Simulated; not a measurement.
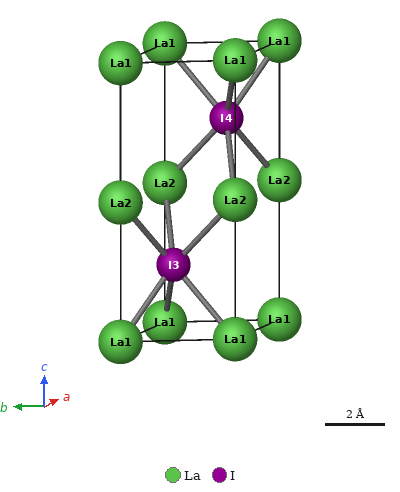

*The structure (ball-and-stick view of the cell of the calculation, seen at an oblique angle; atoms are numbered from 1 in the order of the input).*

**Single-point calculation, with input and output: LaI**

- system: LaI (P6₃/mmc, 4 atoms in the cell)
- method: DFT, PBE, plane waves, PAW, no spin polarisation

The structure derives from an entry of the Crystallography Open Database. Figures and captions count atoms from 1; the log counts them from 0 in places.

### What the program printed
```
Engine: dft, x86_64-unknown-linux-gnu
Pseudopotentials: kind: paw
Pseudopotential: La, paw, valence charge 11, recommended cutoff 420 eV (normal), La.paw
Pseudopotential: I, paw, valence charge 17, recommended cutoff 420 eV (normal), I.paw
Functional definition: PBE
  parameter kappa = 0.804
  parameter beta = 0.06672455060314922
  exchange = pbe_x(kappa = kappa, mu = beta*pi^2/3)
  correlation = pbe_c(beta = beta)
Crystal: 4 atoms, lattice volume = 129.852 Å³
Basis set: ecut = 420 eV, 2577 PW (Γ), exchange–correlation on 54×54×144 points (8 copies of the dense FFT grid, shifted against one another)
Bands: 32, of which v1, the nominal top of the filled ones, is band 28 counted from 1 (27 counted from 0)
Symmetry: 24 space group operations
Space group: P63/mmc (ITA 194), of the structure as read, at distance tolerance 5.1e-5 Å
k-points: 30 of 256
Non-local potential: La, projectors of the file, l = 0: 3, l = 1: 2, l = 2: 2, l = 3: 3
Non-local potential: I, projectors of the file, l = 0: 2, l = 1: 2, l = 2: 2, l = 3: 2
PAW form: soft (Blöchl's): semilocal exchange-correlation on the pseudo side does not see the compensation charge
PAW one-centre angular grid: La, 590 points (default); XC on 64 Gauss nodes
PAW one-centre angular grid: I, 590 points (default); XC on 64 Gauss nodes
Initial density: superposition of atomic densities (neutral atoms: chi_scale 0, normalization atom), corrected by the library's trained network
Initial wavefunctions: pseudopotential atomic-orbital guess
Functional: x = pbe(κ = 0.804, μ = 0.2195149727645171), c = pbe(β = 0.06672455060314922)
SCF iter   1: F=—  HF=-27530.294456 eV  |F-HF|=—  |Δ(HF+E_count)|=         —  Δρ=2.91e-3  dr2=1.46e-2  ethr=1.77e-3  ⟨swp⟩=9.7  Hψ=4884  notcnv=0
preconditioner: auto → Kerker (q_TF=auto, 2.371 Å⁻¹)  [metal: Δε(μ)=0.020 eV  Ē_g=11.042 eV  σ=0.050 eV  W_gap=0.22  n_scr=36 (ndim 8)  ℏωp=18.4 eV  f_vac=0.000  D(μ)=3.55/eV (n_scr^D=24)]
SCF iter   2: F=—  HF=-27530.291526 eV  |F-HF|=—  |Δ(HF+E_count)|=   2.93e-3  Δρ=1.72e-3  dr2=4.96e-3  ethr=2.60e-5  ⟨swp⟩=3.6  Hψ=2015  notcnv=0
SCF iter   3: F=—  HF=-27530.291869 eV  |F-HF|=—  |Δ(HF+E_count)|=   3.43e-4  Δρ=4.80e-4  dr2=4.51e-4  ethr=8.86e-6  ⟨swp⟩=2.5  Hψ=1339  notcnv=0
SCF iter   4: F=—  HF=-27530.291876 eV  |F-HF|=—  |Δ(HF+E_count)|=   7.11e-6  Δρ=1.52e-4  dr2=5.25e-5  ethr=8.05e-7  ⟨swp⟩=2.8  Hψ=1949  notcnv=0
SCF iter   5: F=—  HF=-27530.291864 eV  |F-HF|=—  |Δ(HF+E_count)|=   1.18e-5  Δρ=5.31e-5  dr2=6.05e-6  ethr=9.37e-8  ⟨swp⟩=2.2  Hψ=1215  notcnv=0
SCF iter   6: F=—  HF=-27530.291866 eV  |F-HF|=—  |Δ(HF+E_count)|=   1.01e-6  Δρ=9.73e-6  dr2=1.18e-7  ethr=1.08e-8  ⟨swp⟩=2.0  Hψ=1289  notcnv=0
SCF iter   7: F=-27530.291866 eV  HF=-27530.291866 eV  |F-HF|=9.80e-9  |Δ(HF+E_count)|=   1.28e-7  Δρ=3.12e-6  dr2=1.62e-8  ethr=1.79e-10  ⟨swp⟩=5.9  Hψ=3876  notcnv=0
SCF 1 converged in 7 iterations: F = -27530.291866 eV  dr2 = 1.62e-8
  greatest PAW one-centre occupation: 0.999 electrons in one spin orbital (limit 2), on the I atom at site 3 (counted from 0), in its partial waves of l = 2
```

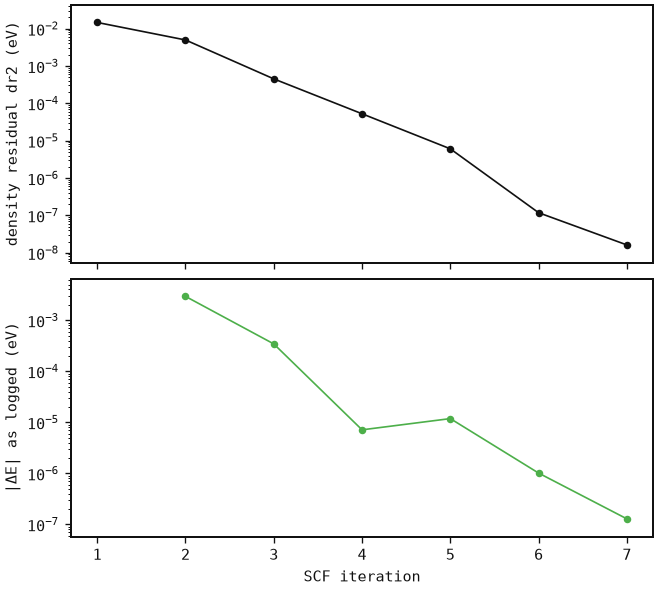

*Convergence of the self-consistent field: density residual dr2 and size of the energy change against the SCF iteration.*

The residual falls at every step.

```
SCF converged after 7 iterations
Free energy (F): -27530.291866 eV
Harris-Foulkes:  -27530.291866 eV  (|F-HF|=9.80e-9)
Internal energy: -27530.287414 eV  (E = F + TS)
E sigma→0 (E₀):  -27530.289640 eV
Entropy (-TS):   -0.004452 eV (-1.113 meV/atom)
Fermi energy:    12.311959 eV
--- Per-component energies (eV) ---
  E_band       = -712.551024
  E_kinetic    = 766.178419
  E_local      = -4238.582926  (includes V_loc(G=0)·N_el)
  E_nonlocal   = 10.132438
  E_hartree    = 2133.472033
  E_xc         = -536.382366
  E_vxc        = -554.847389  (∫ρ·V_xc dr)
  E_paw        = -20466.768493  (= ΣΔE_a)
  E_vpaw       = -962.372555  (= ΣTr[D̂ρ^β])
  E_aug_tail   = -0.000053  (compensation charges beyond the density's cutoff)
  E_ewald      = -5198.336465
  E_smearing   = -0.004452  (= −TS)
  E_closure    = -0.000000  (closes the sum)
  Σ components = -27530.291866   (vs F -27530.291866, Δ=0.00e0)
--- Forces (eV/Å), atoms counted from 1 ---
  atom   1  La     0.00000000     0.00000000     0.00000000
  atom   2  La     0.00000000     0.00000000     0.00000000
  atom   3  I     -0.00000000    -0.00000000     0.00000000
  atom   4  I      0.00000000     0.00000000     0.00000000
  max |Σ_I F_I| component: 2.37e-30 eV/Å
--- Stress (GPa, compression-positive) ---
        1.163638       0.000000       0.000000
       -0.000000       1.163638       0.000000
        0.000000       0.000000       0.985083
  P = ⅓ Tr σ = 1.1041 GPa (11.041 kbar)
```

This output came from the following input.

### Input file
```yaml
crystal:
  lattice:
    - [3.938301719093, 2.893432023859e-11, 0.0]
    - [-1.969150859572, 3.410669336488, 0.0]
    - [0.0, 0.0, 9.667170369586]
  atoms:
    - { symbol: La, position: [5.832191781324e-36, -5.895685457542e-37, 8.262672373475e-37] }
    - { symbol: La, position: [-1.168554812124e-35, -2.947842728425e-36, 0.5] }
    - { symbol: I, position: [0.3333333333333, 0.6666666666667, 0.25] }
    - { symbol: I, position: [0.6666666666667, 0.3333333333333, 0.75] }
basis:
  ecutwfc: 420
  ecutrho_ratio: 4
kpoints:
  mp_grid: { grid: [8, 8, 4] }
hamiltonian:
  xc: pbe
scf:
  occupations: { method: gaussian, width: 0.05 }
  lower_state_search: "off"
output:
  forces: true
  stress: true
```

Launched with:
```bash
dft run input.yaml --threads 4 --pin off --max-ram 6144MiB --backend cpu --events-out ev --progress --plain --runs-dir out
```

### Summary

- outcome: converged
- space group (tolerance 0.01 Å): P6₃/mmc (194)
- electrons treated: 56
- free energy: −27530.2919 eV
- Fermi energy: 12.312 eV
- pressure: 1.10 GPa
- largest force (length of the vector): under 0.001 eV/Å
- hardware: 4 threads of Intel Xeon (Emerald Rapids), 16 GiB of memory available, shared host
- wall time: 1.3 s (CPU time 4.5 s)
- peak memory: 0.55 GiB

### Notes

Settings chosen away from the usual ones: scf.lower_state_search = "off".
